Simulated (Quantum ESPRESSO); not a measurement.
# Pb (Lead): phonons and their coupling to the electrons

Aim: phonons of metallic Pb (Lead) and how strongly they couple to the electrons.

Calculated with Quantum ESPRESSO 7.5; DFT PBEsol, scalar-relativistic, plane waves, PseudoDojo norm-conserving pseudopotentials.

## 1. The starting structure

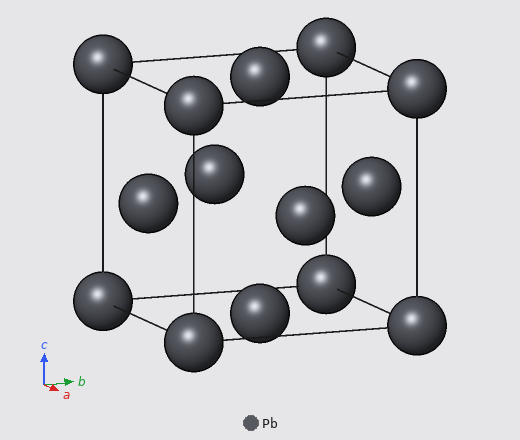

The starting structure, seen slightly off an axis (lead dark grey). This picture shows the conventional cell, with its axes. Some periodic images of atoms are drawn too.

## 2. A first look

Before anything dear is run, a loose run with smearing shows whether this is a metal and how far the cell is from rest.

probe.in

```
&CONTROL
  calculation = 'scf'
  prefix      = 'x'
  outdir      = './tmp'
  pseudo_dir  = './pseudo'
  tprnfor     = .true.
  tstress     = .true.
  verbosity   = 'high'
/
&SYSTEM
  ibrav       = 0
  nat         = 1
  ntyp        = 1
  ecutwfc     = 62.0
  occupations = 'smearing'
  smearing    = 'gaussian'
  degauss     = 0.01
/
&ELECTRONS
  conv_thr         = 1.0d-07
  mixing_beta      = 0.7
  electron_maxstep = 100
/
ATOMIC_SPECIES
 Pb    207.2000  Pb.upf
CELL_PARAMETERS angstrom
     0.000000000    2.475020000    2.475020000
     2.475020000    0.000000000    2.475020000
     2.475020000    2.475020000    0.000000000
ATOMIC_POSITIONS crystal
 Pb     0.000000000   0.000000000   0.000000000
K_POINTS automatic
 6 6 6 0 0 0
```

On the command line:

```
OMP_NUM_THREADS=1 mpirun -n 4 pw.x -nk 4 -in probe.in > probe.out
```

Output:

```text
[banners, grids, parts of the stress and lines that vanish by symmetry left out]
Program PWSCF v.7.5
     Message from routine setup:
     using ibrav=0 with symmetry is DISCOURAGED, use correct ibrav instead
[...]
kinetic-energy cutoff     =      62.0000  Ry
     charge density cutoff     =     248.0000  Ry
     scf convergence threshold =      1.0E-07
[...]
Exchange-correlation= PBESOL
                           (   1   4  10   8   0   0   0)
[...]
48 Sym. Ops., with inversion, found
[...]
(     0          1          0      )
                  (     0          0          1      )
[...]
( -0.0000000  1.0000000  0.0000000 )
                  ( -0.0000000  0.0000000  1.0000000 )
[...]
(     1          0         -1      )
                  (     0          0         -1      )
[...]
(  1.0000000 -0.0000000 -0.0000000 )
                  (  0.0000000 -1.0000000 -0.0000000 )
[...]
(    -1          1          0      )
                  (     0          1         -1      )
[...]
( -1.0000000  0.0000000 -0.0000000 )
                  ( -0.0000000  1.0000000 -0.0000000 )
[...]
number of k points=    16  Gaussian smearing, width (Ry)=  0.0100
[...]
End of self-consistent calculation
[...]
the Fermi energy is    11.3659 ev
!    total energy              =    -140.53192260 Ry
[...]
convergence has been achieved in   4 iterations
[...]
atom    1 type  1   force =     0.00000000    0.00000000    0.00000000
[...]
Total force =     0.000000     Total SCF correction =     0.000000
[...]
total   stress  (Ry/bohr**3)                   (kbar)     P=        4.79
[...]
XML data file, charge density, pseudopotentials, collected wavefunctions

   JOB DONE.
```

The job ended after 3.3 s (4 MPI ranks of Intel Xeon at 2.70GHz, shared host; 11 s of CPU time).

Numbers from this step:

| Item | Value |
| --- | --- |
| volume per atom | 30.32 Å³ |
| pressure | 0.4790 GPa |
| gap on the k-mesh | 0 eV |

No gap opens on this mesh, so smearing is kept; the start stands at 0.48 GPa.

## 3. Relaxation

The relaxation runs at a cutoff a fifth above that of the response, since stress converges more slowly with the basis than frequencies do. Forces and stress are brought to rest with tight thresholds.

relax.in

```
&CONTROL
  calculation   = 'vc-relax'
  prefix        = 'x'
  outdir        = './tmp'
  pseudo_dir    = './pseudo'
  tprnfor       = .true.
  tstress       = .true.
  forc_conv_thr = 2.0d-05
  etot_conv_thr = 1.0d-07
  nstep         = 40
/
&SYSTEM
  ibrav       = 0
  nat         = 1
  ntyp        = 1
  ecutwfc     = 74
  occupations = 'smearing'
  smearing    = 'mv'
  degauss     = 0.02
/
&ELECTRONS
  conv_thr         = 1.0d-11
  mixing_beta      = 0.7
  electron_maxstep = 100
/
&IONS
/
&CELL
  press_conv_thr = 0.2
/
ATOMIC_SPECIES
 Pb    207.2000  Pb.upf
CELL_PARAMETERS angstrom
     0.000000000    2.475020000    2.475020000
     2.475020000    0.000000000    2.475020000
     2.475020000    2.475020000    0.000000000
ATOMIC_POSITIONS crystal
 Pb     0.000000000   0.000000000   0.000000000
K_POINTS automatic
 12 12 12 0 0 0
```

On the command line:

```
OMP_NUM_THREADS=1 mpirun -n 4 pw.x -nk 4 -in relax.in > relax.out
```

Output:

```text
[banners, grids, parts of the stress and lines that vanish by symmetry left out]
[banner, memory and clock lines left out]
Program PWSCF v.7.5

[...]
kinetic-energy cutoff     =      74.0000  Ry
     charge density cutoff     =     296.0000  Ry
     scf convergence threshold =      1.0E-11
[...]
energy convergence thresh.=      1.0E-07
     force convergence thresh. =      2.0E-05
     press convergence thresh. =      2.0E-01
     Exchange-correlation= PBESOL
                           (   1   4  10   8   0   0   0)
[...]
48 Sym. Ops., with inversion, found
[...]
number of k points=    72  Marzari-Vanderbilt smearing, width (Ry)=  0.0200
[...]
End of self-consistent calculation
[...]
the Fermi energy is    11.2913 ev
!    total energy              =    -140.53843763 Ry
[...]
convergence has been achieved in   7 iterations
[...]
atom    1 type  1   force =     0.00000000    0.00000000    0.00000000
     Total force =     0.000000     Total SCF correction =     0.000000
[...]
total   stress  (Ry/bohr**3)                   (kbar)     P=       -1.69
[...]
number of bfgs steps    =   0
[...]
CELL_PARAMETERS (angstrom)
[...]
ATOMIC_POSITIONS (crystal)
Pb               0.0000000000        0.0000000000        0.0000000000
[...]
New effective cutoffs (rho, wfc):  296.14   74.04
[...]
End of self-consistent calculation
[...]
the Fermi energy is    11.3045 ev
!    total energy              =    -140.53843941 Ry
[...]
convergence has been achieved in   3 iterations
[...]
atom    1 type  1   force =     0.00000000    0.00000000    0.00000000
     Total force =     0.000000     Total SCF correction =     0.000000
[...]
total   stress  (Ry/bohr**3)                   (kbar)     P=       -1.30
[...]
number of bfgs steps    =   1
[...]
CELL_PARAMETERS (angstrom)
[...]
ATOMIC_POSITIONS (crystal)
Pb               0.0000000000        0.0000000000        0.0000000000
[...]
New effective cutoffs (rho, wfc):  296.40   74.10
[...]
End of self-consistent calculation
[...]
the Fermi energy is    11.3243 ev
!    total energy              =    -140.53844121 Ry
[...]
convergence has been achieved in   5 iterations
[...]
atom    1 type  1   force =     0.00000000    0.00000000    0.00000000
     Total force =     0.000000     Total SCF correction =     0.000000
[...]
total   stress  (Ry/bohr**3)                   (kbar)     P=       -0.70
[...]
number of bfgs steps    =   2
[...]
CELL_PARAMETERS (angstrom)
[...]
ATOMIC_POSITIONS (crystal)
Pb               0.0000000000        0.0000000000        0.0000000000
[...]
New effective cutoffs (rho, wfc):  296.70   74.17
[...]
End of self-consistent calculation
[...]
the Fermi energy is    11.3476 ev
!    total energy              =    -140.53844194 Ry
[...]
convergence has been achieved in   5 iterations
[...]
atom    1 type  1   force =     0.00000000    0.00000000    0.00000000
     Total force =     0.000000     Total SCF correction =     0.000000
[...]
total   stress  (Ry/bohr**3)                   (kbar)     P=        0.00
[...]
number of bfgs steps    =   3
[...]
small trust_radius: resetting bfgs history
[...]
CELL_PARAMETERS (angstrom)
[...]
ATOMIC_POSITIONS (crystal)
Pb               0.0000000000        0.0000000000        0.0000000000
[...]
New effective cutoffs (rho, wfc):  296.70   74.17
[...]
End of self-consistent calculation
[...]
the Fermi energy is    11.3476 ev
!    total energy              =    -140.53844194 Ry
[...]
convergence has been achieved in   1 iterations
[...]
atom    1 type  1   force =     0.00000000    0.00000000    0.00000000
     Total force =     0.000000     Total SCF correction =     0.000000
[...]
total   stress  (Ry/bohr**3)                   (kbar)     P=       -0.00
[...]
bfgs converged in   5 scf cycles and   4 bfgs steps
[...]
End of BFGS Geometry Optimization
     Final enthalpy           =    -140.5384419401 Ry
     File ./tmp/x.bfgs deleted, as requested
[...]
CELL_PARAMETERS (angstrom)
[...]
ATOMIC_POSITIONS (crystal)
Pb               0.0000000000        0.0000000000        0.0000000000
[...]
Final scf calculation at the relaxed structure.
[...]
kinetic-energy cutoff     =      74.0000  Ry
     charge density cutoff     =     296.0000  Ry
     scf convergence threshold =      1.0E-13
[...]
press convergence thresh. =      2.0E-01
     Exchange-correlation= PBESOL
                           (   1   4  10   8   0   0   0)
[...]
48 Sym. Ops., with inversion, found
[...]
number of k points=    72  Marzari-Vanderbilt smearing, width (Ry)=  0.0200
[...]
c_bands:  1 eigenvalues not converged
     c_bands:  1 eigenvalues not converged
     c_bands:  1 eigenvalues not converged
     c_bands:  1 eigenvalues not converged
     c_bands:  1 eigenvalues not converged
     c_bands:  1 eigenvalues not converged
[...]
End of self-consistent calculation
[...]
the Fermi energy is    11.3476 ev
!    total energy              =    -140.53844173 Ry
[...]
convergence has been achieved in   8 iterations
[...]
atom    1 type  1   force =     0.00000000    0.00000000    0.00000000
     Total force =     0.000000     Total SCF correction =     0.000000
[...]
total   stress  (Ry/bohr**3)                   (kbar)     P=        0.00
[...]
XML data file, charge density, pseudopotentials, collected wavefunctions
```

The job ended after 45 s (4 MPI ranks).

The steps of the relaxation:

```csv
step,energy less that of the first step (eV),largest force (eV/Å),pressure (GPa),volume (Å³)
1,0.0000,0.0000,-0.17,30.32
2,0.0000,0.0000,-0.13,30.30
3,0.0000,0.0000,-0.07,30.26
4,-0.0001,0.0000,0.00,30.21
5,-0.0001,0.0000,0.00,30.21
6,-0.0001,0.0000,0.00,30.21
```

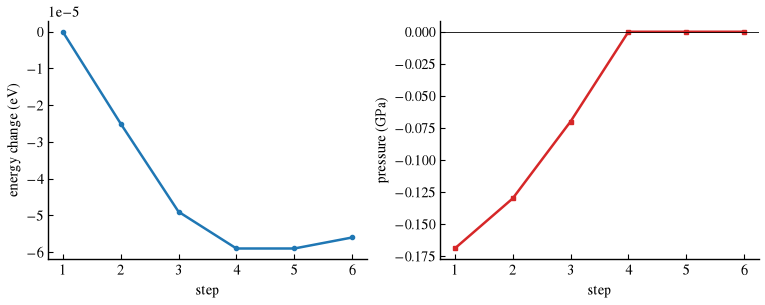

Energy and pressure along the relaxation.

```csv
"conventional cell, symmetrised",before,after,change
a (Å),4.950,4.944,-0.1 %
b (Å),4.950,4.944,-0.1 %
c (Å),4.950,4.944,-0.1 %
volume (Å³/atom),30.32,30.21,-0.4 %
```

Final coordinates:

```
Pb
1.0
     0.00000    2.47199    2.47199
     2.47199    0.00000    2.47199
     2.47199    2.47199    0.00000
Pb
1
Direct
  0.00000 0.00000 0.00000
```

The last row of the table of steps is pw.x's closing run on a basis chosen anew for the final cell, so its energy can jump.

This step gave:

| Item | Value |
| --- | --- |
| volume per atom | 30.21 Å³ |
| pressure | 0 GPa |

The volume changes by -0.4 % from the cell with which this run began.

## 4. Ground state

Perturbation theory inherits every error of the wavefunctions, so the threshold is set near the limit of the arithmetic. Smearing stays on, as the first look found no gap above 0.3 eV.

scf.in

```
&CONTROL
  calculation = 'scf'
  prefix      = 'x'
  outdir      = './tmp'
  pseudo_dir  = './pseudo'
  tprnfor     = .true.
  tstress     = .true.
/
&SYSTEM
  ibrav       = 0
  nat         = 1
  ntyp        = 1
  ecutwfc     = 62.0
  occupations = 'smearing'
  smearing    = 'mv'
  degauss     = 0.02
/
&ELECTRONS
  conv_thr         = 1.0d-12
  mixing_beta      = 0.7
  electron_maxstep = 100
/
ATOMIC_SPECIES
 Pb    207.2000  Pb.upf
CELL_PARAMETERS angstrom
     0.000000000    2.471993716    2.471993716
     2.471993716    0.000000000    2.471993716
     2.471993716    2.471993716    0.000000000
ATOMIC_POSITIONS crystal
 Pb     0.000000000   0.000000000   0.000000000
K_POINTS automatic
 12 12 12 0 0 0
```

On the command line:

```
OMP_NUM_THREADS=1 mpirun -n 4 pw.x -nk 4 -in scf.in > scf.out
```

Output:

```text
[banners, grids, parts of the stress and lines that vanish by symmetry left out]
[banner, memory and clock lines left out]
Program PWSCF v.7.5

[...]
kinetic-energy cutoff     =      62.0000  Ry
     charge density cutoff     =     248.0000  Ry
     scf convergence threshold =      1.0E-12
[...]
Exchange-correlation= PBESOL
                           (   1   4  10   8   0   0   0)
[...]
48 Sym. Ops., with inversion, found
[...]
number of k points=    72  Marzari-Vanderbilt smearing, width (Ry)=  0.0200
[...]
End of self-consistent calculation
[...]
the Fermi energy is    11.3476 ev
!    total energy              =    -140.53842818 Ry
[...]
convergence has been achieved in   8 iterations
[...]
atom    1 type  1   force =     0.00000000    0.00000000    0.00000000
     Total force =     0.000000     Total SCF correction =     0.000000
[...]
total   stress  (Ry/bohr**3)                   (kbar)     P=       -0.08
[...]
XML data file, charge density, pseudopotentials, collected wavefunctions
```

Elapsed: 9.9 s, on 4 MPI ranks.

This step gave:

```
pressure : -0.008 GPa
```

The cell stands at -0.008 GPa, close enough for phonons.

## 5. Levels on a dense mesh

The coupling is a sum over pairs of states at the Fermi level and needs a much denser mesh than the density does.

scf_fit.in, as its differences from scf.in of step 4:

```diff
@@ -16,5 +16,6 @@
   degauss     = 0.02
+  la2F        = .true.
 /
 &ELECTRONS
-  conv_thr         = 1.0d-12
+  conv_thr         = 1.0d-10
   mixing_beta      = 0.7
@@ -31,2 +32,2 @@
 K_POINTS automatic
- 12 12 12 0 0 0
+ 24 24 24 0 0 0
```

On the command line:

```
OMP_NUM_THREADS=1 mpirun -n 4 pw.x -nk 4 -in scf_fit.in > scf_fit.out
```

Output:

```text
[banners, grids, parts of the stress and lines that vanish by symmetry left out]
[banner, memory and clock lines left out]
Program PWSCF v.7.5

[...]
kinetic-energy cutoff     =      62.0000  Ry
     charge density cutoff     =     248.0000  Ry
     scf convergence threshold =      1.0E-10
[...]
Exchange-correlation= PBESOL
                           (   1   4  10   8   0   0   0)
[...]
48 Sym. Ops., with inversion, found
[...]
number of k points=   413  Marzari-Vanderbilt smearing, width (Ry)=  0.0200
[...]
c_bands:  1 eigenvalues not converged
[...]
End of self-consistent calculation
[...]
the Fermi energy is    11.3244 ev
!    total energy              =    -140.53911198 Ry
[...]
convergence has been achieved in   7 iterations
[...]
atom    1 type  1   force =     0.00000000    0.00000000    0.00000000
     Total force =     0.000000     Total SCF correction =     0.000000
[...]
total   stress  (Ry/bohr**3)                   (kbar)     P=       -2.58
[...]
XML data file, charge density, pseudopotentials, collected wavefunctions
```

Run time: 39 s. Hardware: 4 MPI ranks; 2.6 min of CPU time.

Numbers from this step:

* pressure: -0.258 GPa

## 6. Ground state

The run on the dense mesh left its levels for the electron-phonon sums; ph.x needs the ground state on the coarse mesh, so pw.x runs once more in the same folder.

scf.in is that of step 4.

On the command line:

```
OMP_NUM_THREADS=1 mpirun -n 4 pw.x -nk 4 -in scf.in > scf.out
```

Output:

```text
[banners, grids, parts of the stress and lines that vanish by symmetry left out]
[banner, memory and clock lines left out]
Program PWSCF v.7.5

[...]
kinetic-energy cutoff     =      62.0000  Ry
     charge density cutoff     =     248.0000  Ry
     scf convergence threshold =      1.0E-12
[...]
Exchange-correlation= PBESOL
                           (   1   4  10   8   0   0   0)
[...]
48 Sym. Ops., with inversion, found
[...]
number of k points=    72  Marzari-Vanderbilt smearing, width (Ry)=  0.0200
[...]
End of self-consistent calculation
[...]
the Fermi energy is    11.3476 ev
!    total energy              =    -140.53842818 Ry
[...]
convergence has been achieved in   8 iterations
[...]
atom    1 type  1   force =     0.00000000    0.00000000    0.00000000
     Total force =     0.000000     Total SCF correction =     0.000000
[...]
total   stress  (Ry/bohr**3)                   (kbar)     P=       -0.08
[...]
XML data file, charge density, pseudopotentials, collected wavefunctions
```

The job ended after 9.7 s (4 MPI ranks).

Read from the output:

```
pressure : -0.008 GPa
```

(Part 1 of 3 ends here.)

[Host names and launcher messages were left out of these logs when they were recorded.]

[Logs are printed without paths, hosts, clocks, repeated set-up lines and the standing remarks that a program may print on its own settings, such as how far it seeks lower states.]

[Hosts, paths, dates, database ids (printed as entryN), source tags and the programs' standing remarks are cut or masked in the printed files.]
